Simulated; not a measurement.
## InGaN₂: geometry relaxation (part 1 of 2)

- system: InGaN₂ (P3m1, 4 atoms in the cell)
- method: DFT LDA, scalar-relativistic, plane waves, PAW, no spin polarisation

The structure derives from a Materials Project entry. It belongs to a series of runs on one base structure; here: relaxed at 15 GPa.

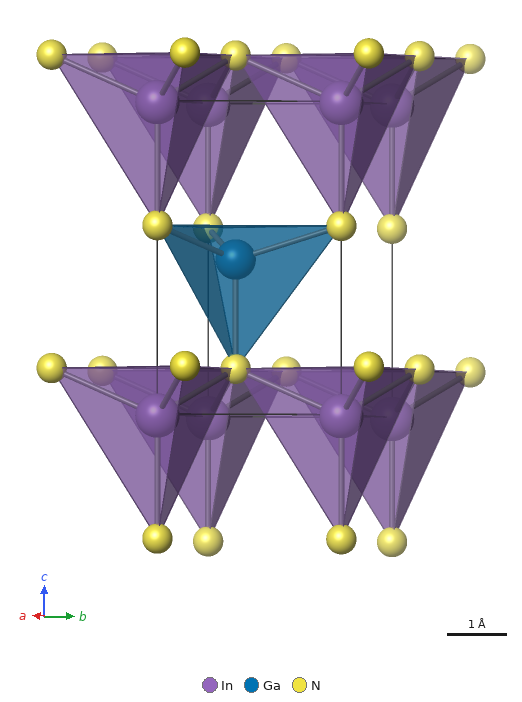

Figure 1. The structure as given in the input (polyhedral view of the cell of the calculation, seen at an oblique angle; polyhedra are completed across the faces of the cell).

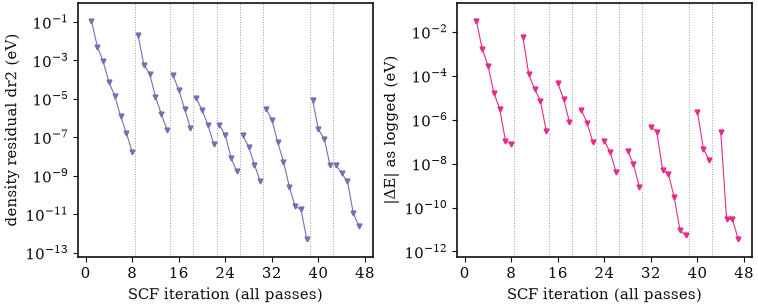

Figure 2. Convergence of the self-consistent field: density residual dr2 and size of the energy change against the SCF iteration. The dotted lines part the SCF passes of the relaxation: geometry steps, rejected trials and re-solves on a re-selected basis. The 9 passes take 4 to 8 iterations each, 47 in all.

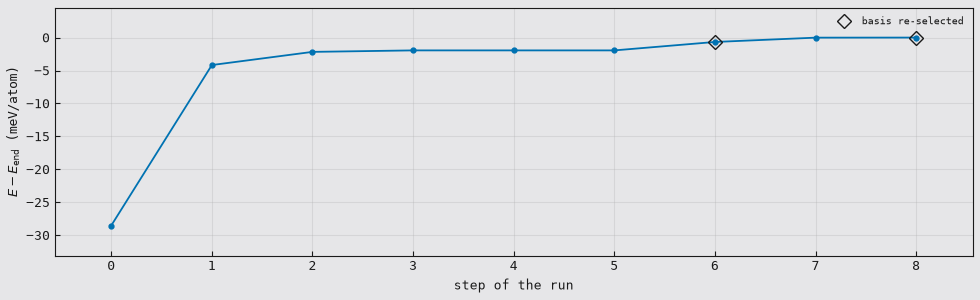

Figure 3. Progress of the relaxation, step by step (the first geometry is step 0 here and step 1 in the log).

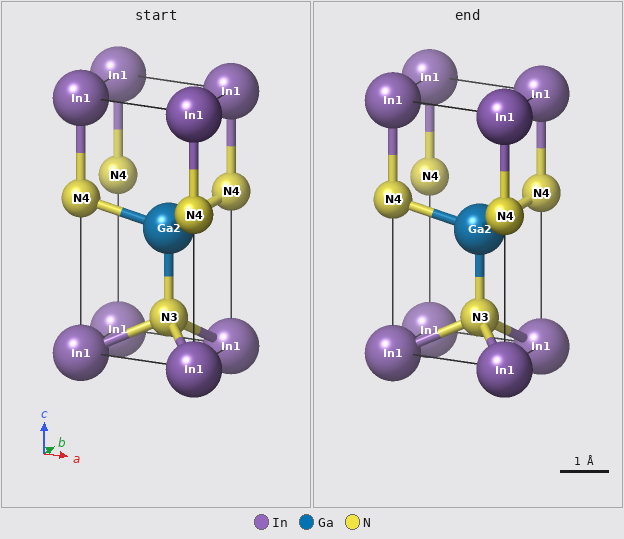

Figure 4. Before (left) and after (right) the relaxation, at one scale (ball-and-stick view of the cell of the calculation, seen slightly off an axis). The atom that moves furthest relative to the cell is In1 (0.007 Å). By element the largest moves are In 0.007 Å, N 0.005 Å, Ga 0.002 Å. Cell: a = b 3.268 → 3.228 Å (−1.2 %), c 5.389 → 5.343 Å (−0.9 %). Volume −3.2 %. Among the contacts that change: In1–N4 2.117 → 2.093 Å, Ga2–N4 1.971 → 1.947 Å, Ga2–N3 1.880 → 1.861 Å, In1–N3 2.058 → 2.040 Å. The space group stays P3m1 (No. 156). The energy rises by 28.5 meV per atom in 6 geometry steps. With the target pressure of 15 GPa, the enthalpy E + pV changes by −9.0 meV per atom. The largest force component goes from 0.00018 to 0.00014 eV/Å. Pressure: 8.00 GPa at the start and 15.00 GPa at the end. 1 further SCF at an unchanged geometry re-selected the plane-wave basis for the new cell. The energy change given includes the shifts at the re-selections in mid-walk, which come without any move. A last SCF at the same geometry on a re-selected plane-wave basis shifts the energy by +0.0 meV per atom. (Atoms are counted from 1 in the order of the input.)

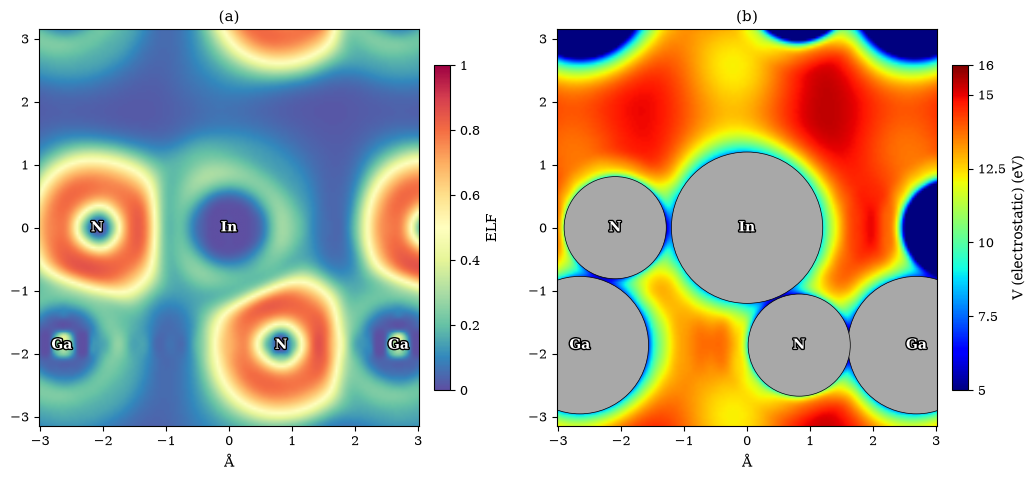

Figure 5. (a) ELF; (b) electrostatic potential energy of an electron on the (110) plane of the conventional cell. Grey discs, where drawn, cover atomic cores. Atoms in the plane: In, Ga and N. Ga–N (1.86 Å): the ELF is about 0.50 at the midpoint. In–N (2.04 Å): the ELF is about 0.25 at the midpoint. Ga–N (1.95 Å): the ELF is about 0.45 at the midpoint. In–N (2.09 Å): the ELF is about 0.25 at the midpoint. Outside the cores the potential energy rises away from the atoms and is highest about 1.9 Å from the nearest atoms; outside the discs it spans about 10 eV, and its zero is arbitrary. In a PAW calculation such maps are meaningful between the atoms, not at the nuclei.

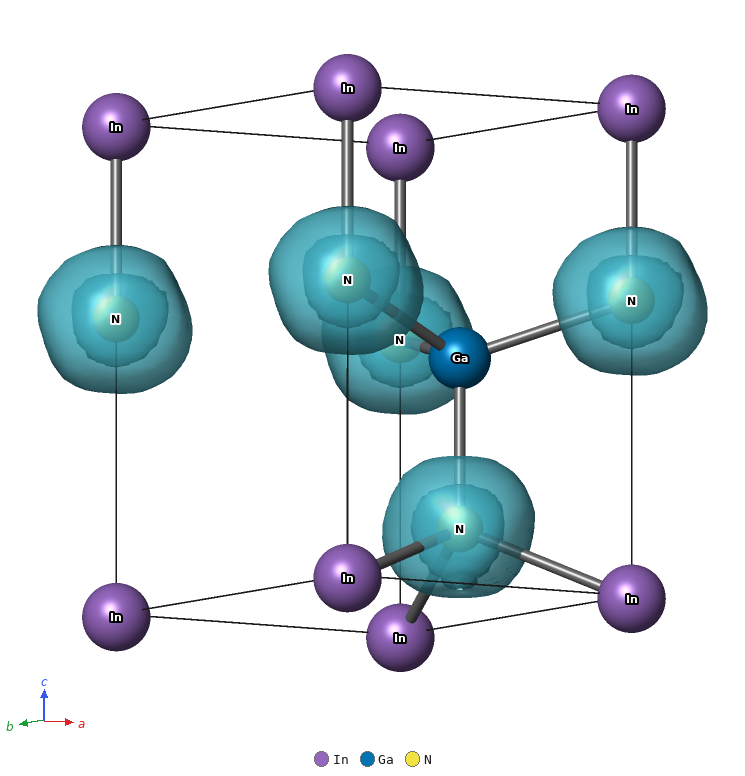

Figure 6. Isosurface of the electron localisation function at 0.75 (cyan), seen at an oblique angle. Only the valence region is drawn (cores and ρ < 0.01 e/Å³ removed). Sticks mark near contacts. The outline is the cell set on symmetry axes. Profiles from the grid: Ga–N (1.86 Å): the ELF is about 0.50 at the midpoint. In–N (2.04 Å): the ELF is about 0.25 at the midpoint.

These pictures come from the run below.

Input file
```yaml
crystal:
  lattice:
    - [3.2675223143, 0.0, 0.0]
    - [-1.6337611571, 2.8297573317, 0.0]
    - [0.0, 0.0, 5.3893386294]
  atoms:
    - { symbol: In, position: [0.0, 0.0, 0.9950273362] }
    - { symbol: Ga, position: [0.6666666667, 0.3333333333, 0.4965744374] }
    - { symbol: "N", position: [0.6666666667, 0.3333333333, 0.1477308443] }
    - { symbol: "N", position: [0.0, 0.0, 0.6022663822] }
basis:
  ecutwfc: 420
kpoints:
  mp_grid: { grid: [12, 12, 8] }
hamiltonian:
  xc: lda
scf:
  occupations: { method: fixed }
output:
  forces: true
  stress: true
  eigenvalues: true
  write_density: true
  write_potential: true
  elf: true
  volumetric_format: npy
relax:
  adjacent_minimum: "off"
  f_tol: 0.001
  max_steps: 60
  cell: { stress_tol: 0.02, p_target: 15.0 }
```

Run as:
```bash
dft run input.yaml --threads 1 --pin off --max-ram 3072MiB --backend cpu --events-out ev --progress --plain --runs-dir out
```

The program's output
```
Engine: dft, x86_64-unknown-linux-gnu
Pseudopotentials: kind: paw
Pseudopotential: In, paw, valence charge 13, recommended cutoff 420 eV (normal), In.paw
Pseudopotential: Ga, paw, valence charge 13, recommended cutoff 420 eV (normal), Ga.paw
Pseudopotential: N, paw, valence charge 5, recommended cutoff 420 eV (normal), N.paw
Functional definition: SPW92
  exchange = slater_x
  correlation = pw_c
Crystal: 4 atoms, lattice volume = 49.831 Å³
Basis set: ecut = 420 eV, 991 PW (Γ)
Bands: 22, of which v1, the nominal top of the filled ones, is band 18 counted from 1 (17 counted from 0)
Symmetry: 6 space group operations
Space group: P3m1 (ITA 156), of the structure as read, at distance tolerance 3.7e-5 Å
k-points: 131 of 1152 (time reversal used)
Non-local potential: In, projectors of the file, l = 0: 2, l = 1: 2, l = 2: 2, l = 3: 2
Non-local potential: Ga, projectors of the file, l = 0: 2, l = 1: 2, l = 2: 3, l = 3: 1
Non-local potential: N, projectors of the file, l = 0: 2, l = 1: 2, l = 2: 1
PAW form: soft (Blöchl's): semilocal exchange-correlation on the pseudo side does not see the compensation charge
PAW frozen core: In, regenerated for the run's functional, and the local potential with it (the file was generated under x = pbe(κ = 0.804, μ = 0.2195149727645171), c = pbe(β = 0.06672455060314922))
PAW frozen core: Ga, regenerated for the run's functional, and the local potential with it (the file was generated under x = pbe(κ = 0.804, μ = 0.2195149727645171), c = pbe(β = 0.06672455060314922))
PAW frozen core: N, regenerated for the run's functional, and the local potential with it (the file was generated under x = pbe(κ = 0.804, μ = 0.2195149727645171), c = pbe(β = 0.06672455060314922))
PAW one-centre angular grid: In, 590 points (default); XC on 64 Gauss nodes
PAW one-centre angular grid: Ga, 590 points (default); XC on 64 Gauss nodes
PAW one-centre angular grid: N, 110 points (default); XC on 64 Gauss nodes
Initial density: superposition of atomic densities (neutral atoms: chi_scale 0, normalization atom), corrected by the library's trained network
Initial wavefunctions: pseudopotential atomic-orbital guess
Functional: x = slater, c = lda
SCF iter   1: F=—  HF=-9912.809578 eV  |F-HF|=—  |Δ(HF+E_count)|=         —  Δρ=1.51e-2  dr2=1.12e-1  ethr=1.77e-3  ⟨swp⟩=5.0  Hψ=10599  notcnv=0  defer=254
preconditioner: auto → Resta (q_TF=auto, 2.584 Å⁻¹)  ε∞=4.9  [insulator: Δε(μ)=0.486 eV  Ē_g=15.880 eV  n_scr=22 (ndim 8)  ℏωp=31.6 eV  f_vac=0.005  ε∞_Penn≈4.9]
SCF iter   2: F=—  HF=-9912.778546 eV  |F-HF|=—  |Δ(HF+E_count)|=   3.10e-2  Δρ=4.24e-3  dr2=5.23e-3  ethr=3.11e-4  ⟨swp⟩=2.5  Hψ=5484  notcnv=0  defer=262
SCF iter   3: F=—  HF=-9912.776866 eV  |F-HF|=—  |Δ(HF+E_count)|=   1.68e-3  Δρ=1.65e-3  dr2=8.71e-4  ethr=1.45e-5  ⟨swp⟩=2.0  Hψ=4605  notcnv=0  defer=262
SCF iter   4: F=—  HF=-9912.776586 eV  |F-HF|=—  |Δ(HF+E_count)|=   2.80e-4  Δρ=4.24e-4  dr2=7.54e-5  ethr=2.42e-6  ⟨swp⟩=2.8  Hψ=5164  notcnv=0  defer=262
SCF iter   5: F=—  HF=-9912.776570 eV  |F-HF|=—  |Δ(HF+E_count)|=   1.65e-5  Δρ=1.73e-4  dr2=1.36e-5  ethr=2.10e-7  ⟨swp⟩=2.0  Hψ=4991  notcnv=0  defer=3
SCF iter   6: F=—  HF=-9912.776567 eV  |F-HF|=—  |Δ(HF+E_count)|=   3.14e-6  Δρ=5.11e-5  dr2=1.26e-6  ethr=3.78e-8  ⟨swp⟩=2.0  Hψ=4981  notcnv=0  defer=2
SCF iter   7: F=—  HF=-9912.776567 eV  |F-HF|=—  |Δ(HF+E_count)|=   1.09e-7  Δρ=1.83e-5  dr2=1.65e-7  ethr=3.50e-9  ⟨swp⟩=2.9  Hψ=5708  notcnv=0  defer=2
SCF iter   8: F=-9912.776567 eV  HF=-9912.776567 eV  |F-HF|=6.47e-9  |Δ(HF+E_count)|=   7.90e-8  Δρ=5.61e-6  dr2=1.68e-8  ethr=2.78e-10  ⟨swp⟩=10.1  Hψ=22110  notcnv=0
SCF 1 converged in 8 iterations: F = -9912.776567 eV  dr2 = 1.68e-8
  Residual-converged pass: ⟨swp⟩=1.0  Hψ=3407  notcnv=0  max |occ|·‖R‖ = 7.1e-9 eV (tolerance 1.0e-8 eV)  dr2=1.68e-8  dr2_onsite=3.07e-9  max |Δocc| = 0.0e0
  greatest PAW one-centre occupation: 0.996 electrons in one spin orbital (limit 2), on the Ga atom at site 1 (counted from 0), in its partial waves of l = 2
relax step   1: F+E_penalty+E_count = -9912.77656671 eV  Δ(F+E_penalty+E_count) = +0.000e0 eV  max|allowed force component| = 1.846e-4 eV/Å  Δτ_max = 0.0000 Å  P = +7.999 GPa  Ω = 49.831 Å³  (8 SCF iters, dr2 threshold 1.00e-7 eV, accepted)
Crystal: 4 atoms, lattice volume = 48.373 Å³
Basis set: ecut = 420 eV, 953 PW (Γ)
Initial density: handed on by an earlier stage of this run
Initial wavefunctions: those handed on with the density
iter 1 solved again at ethr=5.70e-5 eV; its pass at ethr=3.10e-3 eV (dr2=2.05e-2 eV) is discarded
SCF iter   1: F=—  HF=-9912.684874 eV  |F-HF|=—  |Δ(HF+E_count)|=         —  Δρ=6.11e-3  dr2=2.03e-2  ethr=5.70e-5  ⟨swp⟩=1.7  Hψ=13989  notcnv=0  defer=233
preconditioner: auto → Resta (q_TF=auto, 2.597 Å⁻¹)  ε∞=4.9  [insulator: Δε(μ)=0.771 eV  Ē_g=16.128 eV  n_scr=22 (ndim 8)  ℏωp=32.0 eV  f_vac=0.001  ε∞_Penn≈4.9]
SCF iter   2: F=—  HF=-9912.679271 eV  |F-HF|=—  |Δ(HF+E_count)|=   5.60e-3  Δρ=1.18e-3  dr2=5.97e-4  ethr=5.64e-5  ⟨swp⟩=2.0  Hψ=3920  notcnv=0  defer=261
SCF iter   3: F=—  HF=-9912.679155 eV  |F-HF|=—  |Δ(HF+E_count)|=   1.16e-4  Δρ=6.70e-4  dr2=1.99e-4  ethr=1.66e-6  ⟨swp⟩=1.7  Hψ=4233  notcnv=0  defer=252
SCF iter   4: F=—  HF=-9912.679130 eV  |F-HF|=—  |Δ(HF+E_count)|=   2.49e-5  Δρ=1.65e-4  dr2=1.23e-5  ethr=5.53e-7  ⟨swp⟩=2.4  Hψ=5289  notcnv=0  defer=12
SCF iter   5: F=—  HF=-9912.679123 eV  |F-HF|=—  |Δ(HF+E_count)|=   7.15e-6  Δρ=6.24e-5  dr2=1.63e-6  ethr=3.42e-8  ⟨swp⟩=2.0  Hψ=5092  notcnv=0  defer=11
SCF iter   6: F=-9912.679122 eV  HF=-9912.679122 eV  |F-HF|=1.82e-8  |Δ(HF+E_count)|=   3.10e-7  Δρ=2.31e-5  dr2=2.36e-7  ethr=1.11e-9  ⟨swp⟩=10.7  Hψ=26961  notcnv=0
SCF 2 converged in 6 iterations: F = -9912.679122 eV  dr2 = 2.36e-7
relax step   2: F+E_penalty+E_count = -9912.67912227 eV  Δ(F+E_penalty+E_count) = +9.744e-2 eV  max|allowed force component| = 1.839e-1 eV/Å  Δτ_max = 0.0046 Å  P = +14.575 GPa  Ω = 48.373 Å³  energy of the carried Pulay correction = +5.307e-3 eV  (6 SCF iters, dr2 threshold 4.00e-7 eV, accepted)
Crystal: 4 atoms, lattice volume = 48.268 Å³
iter 1 solved again at ethr=4.40e-7 eV; its pass at ethr=3.10e-3 eV (dr2=1.58e-4 eV) is discarded
SCF iter   1: F=—  HF=-9912.671185 eV  |F-HF|=—  |Δ(HF+E_count)|=         —  Δρ=6.27e-4  dr2=1.72e-4  ethr=4.40e-7  ⟨swp⟩=2.1  Hψ=13629  notcnv=0  defer=262
preconditioner: auto → Resta (q_TF=auto, 2.598 Å⁻¹)  ε∞=4.9  [insulator: Δε(μ)=0.711 eV  Ē_g=16.135 eV  n_scr=22 (ndim 8)  ℏωp=32.1 eV  f_vac=0.002  ε∞_Penn≈4.9]
SCF iter   2: F=—  HF=-9912.671140 eV  |F-HF|=—  |Δ(HF+E_count)|=   4.50e-5  Δρ=2.89e-4  dr2=2.81e-5  ethr=4.40e-7  ⟨swp⟩=2.0  Hψ=3606  notcnv=0  defer=262
SCF iter   3: F=—  HF=-9912.671131 eV  |F-HF|=—  |Δ(HF+E_count)|=   8.48e-6  Δρ=8.58e-5  dr2=3.07e-6  ethr=7.80e-8  ⟨swp⟩=2.2  Hψ=4048  notcnv=0  defer=262
SCF iter   4: F=-9912.671130 eV  HF=-9912.671131 eV  |F-HF|=2.33e-7  |Δ(HF+E_count)|=   7.64e-7  Δρ=2.62e-5  dr2=2.97e-7  ethr=1.11e-9  ⟨swp⟩=10.8  Hψ=25232  notcnv=0
SCF 3 converged in 4 iterations: F = -9912.671130 eV  dr2 = 2.97e-7
relax step   3: F+E_penalty+E_count = -9912.67113043 eV  Δ(F+E_penalty+E_count) = +7.992e-3 eV  max|allowed force component| = 5.177e-2 eV/Å  Δτ_max = 0.0064 Å  P = +14.985 GPa  Ω = 48.268 Å³  energy of the carried Pulay correction = +5.704e-3 eV  (4 SCF iters, dr2 threshold 4.00e-7 eV, accepted)
Crystal: 4 atoms, lattice volume = 48.257 Å³
iter 1 solved again at ethr=2.87e-8 eV; its pass at ethr=3.10e-3 eV (dr2=1.03e-5 eV) is discarded
SCF iter   1: F=—  HF=-9912.670230 eV  |F-HF|=—  |Δ(HF+E_count)|=         —  Δρ=1.82e-4  dr2=1.06e-5  ethr=2.87e-8  ⟨swp⟩=2.0  Hψ=13344  notcnv=0  defer=20
preconditioner: auto → Resta (q_TF=auto, 2.598 Å⁻¹)  ε∞=5.0  [insulator: Δε(μ)=0.703 eV  Ē_g=16.135 eV  n_scr=22 (ndim 8)  ℏωp=32.1 eV  f_vac=0.002  ε∞_Penn≈5.0]
SCF iter   2: F=—  HF=-9912.670227 eV  |F-HF|=—  |Δ(HF+E_count)|=   2.88e-6  Δρ=8.68e-5  dr2=2.60e-6  ethr=2.87e-8  ⟨swp⟩=2.8  Hψ=4648  notcnv=0  defer=20
SCF iter   3: F=—  HF=-9912.670226 eV  |F-HF|=—  |Δ(HF+E_count)|=   7.37e-7  Δρ=3.18e-5  dr2=4.42e-7  ethr=7.22e-9  ⟨swp⟩=2.3  Hψ=4148  notcnv=0  defer=20
SCF iter   4: F=-9912.670226 eV  HF=-9912.670226 eV  |F-HF|=1.99e-8  |Δ(HF+E_count)|=   9.88e-8  Δρ=8.57e-6  dr2=4.63e-8  ethr=4.65e-10  ⟨swp⟩=11.0  Hψ=22397  notcnv=0
SCF 4 converged in 4 iterations: F = -9912.670226 eV  dr2 = 4.63e-8
relax step   4: F+E_penalty+E_count = -9912.67022597 eV  Δ(F+E_penalty+E_count) = +9.045e-4 eV  max|allowed force component| = 8.816e-3 eV/Å  Δτ_max = 0.0019 Å  P = +15.002 GPa  Ω = 48.257 Å³  energy of the carried Pulay correction = +5.746e-3 eV  (4 SCF iters, dr2 threshold 1.68e-7 eV, accepted)
iter 1 solved again at ethr=1.19e-9 eV; its pass at ethr=3.10e-3 eV (dr2=4.28e-7 eV) is discarded
SCF iter   1: F=—  HF=-9912.670231 eV  |F-HF|=—  |Δ(HF+E_count)|=         —  Δρ=4.13e-5  dr2=4.13e-7  ethr=1.19e-9  ⟨swp⟩=2.0  Hψ=13356  notcnv=0
SCF iter   2: F=—  HF=-9912.670231 eV  |F-HF|=—  |Δ(HF+E_count)|=   1.08e-7  Δρ=2.14e-5  dr2=1.28e-7  ethr=1.15e-9  ⟨swp⟩=2.0  Hψ=4976  notcnv=0
SCF iter   3: F=—  HF=-9912.670231 eV  |F-HF|=—  |Δ(HF+E_count)|=   3.20e-8  Δρ=4.27e-6  dr2=8.13e-9  ethr=3.55e-10  ⟨swp⟩=2.0  Hψ=4901  notcnv=0
SCF iter   4: F=-9912.670231 eV  HF=-9912.670231 eV  |F-HF|=1.27e-9  |Δ(HF+E_count)|=   4.31e-9  Δρ=1.92e-6  dr2=1.65e-9  ethr=1.35e-11  ⟨swp⟩=8.9  Hψ=19705  notcnv=0
SCF 5 converged in 4 iterations: F = -9912.670231 eV  dr2 = 1.65e-9
```

Cost: the LDA cell relaxation behind this (4 atoms in its input) took 37 s on one thread of AMD EPYC 9R45 (Zen 5), with a peak memory of 0.49 GiB. The host was shared, and the program was a development build.
